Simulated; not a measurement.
Single-point calculation of Ga$_{2}$O$_{3}$

Ga$_{2}$O$_{3}$ (10 atoms in the cell), computed with DFT PBE, scalar-relativistic, plane waves, PAW, no spin polarisation.

The structure derives from a Materials Project entry.

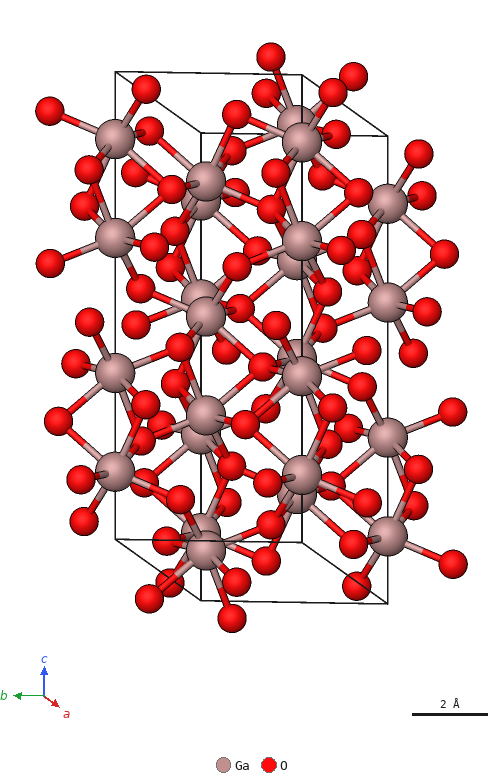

**Figure 1.** The structure (ball-and-stick view of the cell 3 times as large as that of the calculation, set on its symmetry axes, seen at an oblique angle; bonded neighbours outside the cell are drawn too). An atom can appear more than once, as a periodic image. Near neighbours in the periodic cell (some may lie outside the picture): Ga has 6 O at 1.93 to 2.08 Å; O has 4 Ga at 1.93 to 2.08 Å.

## Input file
```yaml
crystal:
  lattice:
    - [2.4986991939, 1.4426246522, 4.4835497685]
    - [-2.4986991939, 1.4426246522, 4.4835497685]
    - [0.0, -2.8852493044, 4.4835497685]
  atoms:
    - { symbol: Ga, position: [0.85558558, 0.85558558, 0.85558558] }
    - { symbol: Ga, position: [0.64441442, 0.64441442, 0.64441442] }
    - { symbol: Ga, position: [0.14441442, 0.14441442, 0.14441442] }
    - { symbol: Ga, position: [0.35558558, 0.35558558, 0.35558558] }
    - { symbol: O, position: [0.75, 0.44683282, 0.05316718] }
    - { symbol: O, position: [0.44683282, 0.05316718, 0.75] }
    - { symbol: O, position: [0.05316718, 0.75, 0.44683282] }
    - { symbol: O, position: [0.25, 0.55316718, 0.94683282] }
    - { symbol: O, position: [0.94683282, 0.25, 0.55316718] }
    - { symbol: O, position: [0.55316718, 0.94683282, 0.25] }
basis:
  ecutwfc: 420
kpoints:
  mp_grid: { grid: [6, 6, 6] }
hamiltonian:
  xc: pbe
scf:
  occupations: { method: gaussian, width: 0.1 }
output:
  forces: true
  stress: true
  eigenvalues: true
```

Launched with:
```bash
dft run input.yaml --threads 4 --pin off --max-ram 10240MiB --backend cpu --events-out ev --progress --plain --runs-dir out
```

## Output
```
Engine: dft, x86_64-unknown-linux-gnu
Pseudopotentials: kind: paw
Pseudopotential: Ga, paw, valence charge 13, recommended cutoff 420 eV (normal), Ga.paw
Pseudopotential: O, paw, valence charge 6, recommended cutoff 420 eV (normal), O.paw
Functional definition: PBE
  parameter kappa = 0.804
  parameter beta = 0.06672455060314922
  exchange = pbe_x(kappa = kappa, mu = beta*pi^2/3)
  correlation = pbe_c(beta = beta)
Crystal: 10 atoms, lattice volume = 96.971 Å³
Basis set: ecut = 420 eV, 1899 PW (Γ), exchange–correlation on 72×72×72 points (8 copies of the dense FFT grid, shifted against one another)
Bands: 54, of which v1, the nominal top of the filled ones, is band 44 counted from 1 (43 counted from 0)
Symmetry: 12 space group operations
Space group: R-3c (ITA 167), of the structure as read, at distance tolerance 4.6e-5 Å
k-points: 32 of 216
Non-local potential: Ga, projectors of the file, l = 0: 2, l = 1: 2, l = 2: 3, l = 3: 1
Non-local potential: O, projectors of the file, l = 0: 2, l = 1: 2, l = 2: 1
PAW form: soft (Blöchl's): semilocal exchange-correlation on the pseudo side does not see the compensation charge
PAW one-centre angular grid: Ga, 590 points (default); XC on 64 Gauss nodes
PAW one-centre angular grid: O, 110 points (default); XC on 64 Gauss nodes
Initial density: superposition of atomic densities (neutral atoms: chi_scale 0, normalization atom), corrected by the library's trained network
Initial wavefunctions: pseudopotential atomic-orbital guess
Functional: x = pbe(κ = 0.804, μ = 0.2195149727645171), c = pbe(β = 0.06672455060314922)
SCF iter   1: F=—  HF=-18539.725760 eV  |F-HF|=—  |Δ(HF+E_count)|=         —  Δρ=1.03e-3  dr2=2.33e-4  ethr=1.77e-3  ⟨swp⟩=5.8  Hψ=6236  notcnv=0  defer=25
preconditioner: auto → Resta (q_TF=auto, 2.685 Å⁻¹)  ε∞=4.8  [insulator: Δε(μ)=2.783 eV  Ē_g=18.153 eV  σ=0.100 eV  W_gap=1.00  n_scr=26 (ndim 8)  ℏωp=35.4 eV  f_vac=0.015  D(μ)=0.00/eV (n_scr^D=0)  ε∞_Penn≈4.8]
SCF iter   2: F=—  HF=-18539.726162 eV  |F-HF|=—  |Δ(HF+E_count)|=   4.02e-4  Δρ=5.69e-4  dr2=6.70e-5  ethr=2.65e-7  ⟨swp⟩=2.7  Hψ=3800  notcnv=0  defer=31
SCF iter   3: F=—  HF=-18539.726528 eV  |F-HF|=—  |Δ(HF+E_count)|=   3.66e-4  Δρ=2.70e-4  dr2=1.99e-5  ethr=7.61e-8  ⟨swp⟩=2.0  Hψ=2714  notcnv=0  defer=5
automatic band count: iteration 3 solves 52 bands in place of 54: the levels show a gap, and the empty bands left out lie too high to hold charge; the band table lists the bands solved (type scf.n_extra_bands for more)
SCF iter   4: F=—  HF=-18539.726619 eV  |F-HF|=—  |Δ(HF+E_count)|=   9.10e-5  Δρ=3.79e-5  dr2=1.15e-6  ethr=2.27e-8  ⟨swp⟩=2.0  Hψ=2995  notcnv=0  defer=5
SCF iter   5: F=—  HF=-18539.726621 eV  |F-HF|=—  |Δ(HF+E_count)|=   1.97e-6  Δρ=1.45e-5  dr2=2.10e-7  ethr=1.30e-9  ⟨swp⟩=2.0  Hψ=2957  notcnv=0  defer=5
SCF iter   6: F=-18539.726621 eV  HF=-18539.726621 eV  |F-HF|=2.01e-8  |Δ(HF+E_count)|=   2.96e-7  Δρ=6.97e-6  dr2=2.90e-8  ethr=1.14e-10  ⟨swp⟩=8.3  Hψ=6847  notcnv=0
SCF 1 converged in 6 iterations: F = -18539.726621 eV  dr2 = 2.90e-8
  greatest PAW one-centre occupation: 0.998 electrons in one spin orbital (limit 2), on the Ga atom at site 2 (counted from 0), in its partial waves of l = 2
SCF converged after 6 iterations
Free energy (F): -18539.726621 eV
Harris-Foulkes:  -18539.726621 eV  (|F-HF|=2.01e-8)
Internal energy: -18539.726621 eV  (E = F + TS)
E sigma→0 (E₀):  -18539.726621 eV
Fermi energy:    10.545912 eV
--- Per-component energies (eV) ---
  E_band       = 7.466434
  E_kinetic    = 1524.240280
  E_local      = -8530.711615  (includes V_loc(G=0)·N_el)
  E_nonlocal   = 2024.128470
  E_hartree    = 3856.530339
  E_xc         = -713.433199
  E_vxc        = -791.912504  (∫ρ·V_xc dr)
  E_paw        = -8946.886422  (= ΣΔE_a)
  E_vpaw       = -1931.361928  (= ΣTr[D̂ρ^β])
  E_aug_tail   = 0.014648  (compensation charges beyond the density's cutoff)
  E_ewald      = -7753.609124
  E_smearing   = -0.000000  (= −TS)
  E_closure    = 0.000000  (closes the sum)
  Σ components = -18539.726621   (vs F -18539.726621, Δ=0.00e0)
--- Forces (eV/Å), atoms counted from 1 ---
  atom   1  Ga    -0.00000000    -0.00000000     0.04704941
  atom   2  Ga    -0.00000000     0.00000000    -0.04704941
  atom   3  Ga     0.00000000     0.00000000    -0.04704941
  atom   4  Ga     0.00000000    -0.00000000     0.04704941
  atom   5  O      0.00488408    -0.00845948    -0.00000000
  atom   6  O     -0.00976816     0.00000000     0.00000000
  atom   7  O      0.00488408     0.00845948     0.00000000
  atom   8  O     -0.00488408     0.00845948     0.00000000
  atom   9  O     -0.00488408    -0.00845948    -0.00000000
  atom  10  O      0.00976816     0.00000000    -0.00000000
  max |Σ_I F_I| component: 1.30e-17 eV/Å
--- Stress (GPa, compression-positive) ---
        8.188350      -0.000000       0.000000
        0.000000       8.188350      -0.000000
       -0.000000      -0.000000       7.601180
  P = ⅓ Tr σ = 7.9926 GPa (79.926 kbar)
--- Band table (eV; the first three rows and the last of 32) ---
  k-point 0: bands = ["-9.8080", "-7.8326", "-7.8326", "-7.7956", "-7.7777", "-7.7777", "-3.5595", "-3.5595", "-3.4706", "-3.4706", "-3.3975", "-3.3668", "-3.3205", "-3.3205", "-3.2848", "-3.2848", "-3.2319", "-3.2319", "-3.1626", "-3.1558", "-3.1558", "-3.1519", "-2.9165", "-2.9165", "-2.3125", "-2.3125", "1.9653", "2.6396", "3.9088", "3.9088", "4.9173", "5.2152", "5.5754", "5.5754", "5.8726", "8.1431", "8.1431", "8.6154", "8.6154", "8.8203", "8.8342", "8.8342", "8.8971", "8.8971", "11.9365", "15.8181", "15.9705", "18.0314", "19.3148", "19.3148", "19.4226", "20.1075"]
  k-point 1: bands = ["-9.6834", "-7.9564", "-7.8438", "-7.8379", "-7.7898", "-7.7648", "-3.5440", "-3.5422", "-3.4668", "-3.4617", "-3.3979", "-3.3682", "-3.3145", "-3.3126", "-3.2967", "-3.2909", "-3.2434", "-3.2361", "-3.1709", "-3.1573", "-3.1538", "-3.1020", "-2.9503", "-2.9131", "-2.4271", "-2.3503", "2.1276", "2.6030", "3.5243", "4.4110", "4.5896", "5.3904", "5.8203", "6.1966", "6.4703", "7.3897", "8.0257", "8.1349", "8.3882", "8.5927", "8.6240", "8.7074", "8.9631", "9.0735", "12.7820", "15.7200", "16.3197", "17.6708", "18.4194", "19.0731", "20.0108", "20.0830"]
  k-point 2: bands = ["-9.3345", "-8.3305", "-7.8759", "-7.8627", "-7.8007", "-7.7801", "-3.5171", "-3.4964", "-3.4494", "-3.4423", "-3.3965", "-3.3761", "-3.3325", "-3.3284", "-3.2945", "-3.2917", "-3.2532", "-3.2378", "-3.1956", "-3.1601", "-3.1508", "-3.0506", "-2.9399", "-2.8886", "-2.6363", "-2.4817", "2.4366", "2.9291", "3.0052", "4.4816", "5.1659", "5.8551", "5.9399", "6.6209", "7.0058", "7.1572", "7.4710", "7.5231", "8.1614", "8.1957", "8.4267", "8.5068", "8.9551", "9.0905", "14.2613", "15.6010", "16.2641", "16.8800", "18.3777", "18.7016", "19.9316", "20.5376"]
  k-point 31: bands = ["-8.9279", "-8.9279", "-7.8079", "-7.8079", "-7.8079", "-7.8079", "-3.4752", "-3.4752", "-3.4752", "-3.4752", "-3.4580", "-3.4580", "-3.3335", "-3.3335", "-3.3335", "-3.3335", "-3.1698", "-3.1698", "-3.1698", "-3.1698", "-3.0946", "-3.0946", "-2.7063", "-2.7063", "-2.7063", "-2.7063", "2.9537", "2.9537", "4.7612", "4.7612", "5.2554", "5.2554", "5.2554", "5.2554", "6.6706", "6.6706", "7.6767", "7.6767", "7.6767", "7.6767", "8.8497", "8.8497", "8.8497", "8.8497", "14.9935", "14.9935", "17.0053", "17.0053", "18.6147", "18.6147", "20.7062", "20.7062"]
```

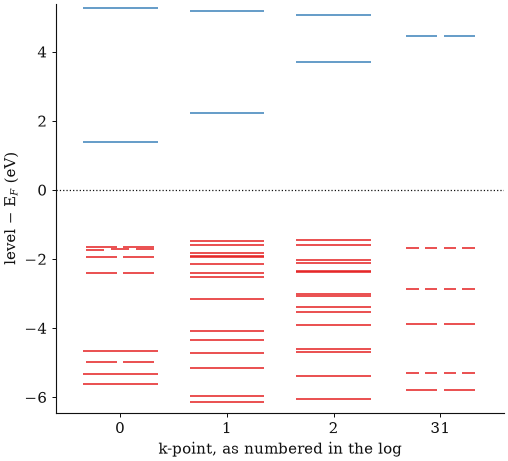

**Figure 2.** Kohn–Sham levels near the Fermi level (dotted) at the few k-points that the log prints; levels within 0.02 eV of each other stand side by side. Among these points the highest filled and lowest empty levels are 2.85 eV apart; the gap on the full mesh, 2.79 eV, has an edge at a point that isn't printed.

## Key numbers

| quantity | value |
| --- | --- |
| outcome | converged |
| space group (tolerance 0.01 Å) | R-3c (167) |
| electrons treated | 88 |
| free energy | −18539.7266 eV |
| Fermi energy | 10.546 eV |
| gap on the k-point mesh | 2.79 eV |
| pressure | 7.99 GPa |
| largest force (length of the vector) | 0.047 eV/Å |
| hardware | 4 threads of Intel Xeon (Sapphire Rapids), 32 GiB of memory available, shared host |
| wall time | 1.6 s (CPU time 5.9 s) |
| peak memory | 0.56 GiB |

## Remarks

The cell is under a pressure of 8.0 GPa at this level, so it is not at its equilibrium volume.
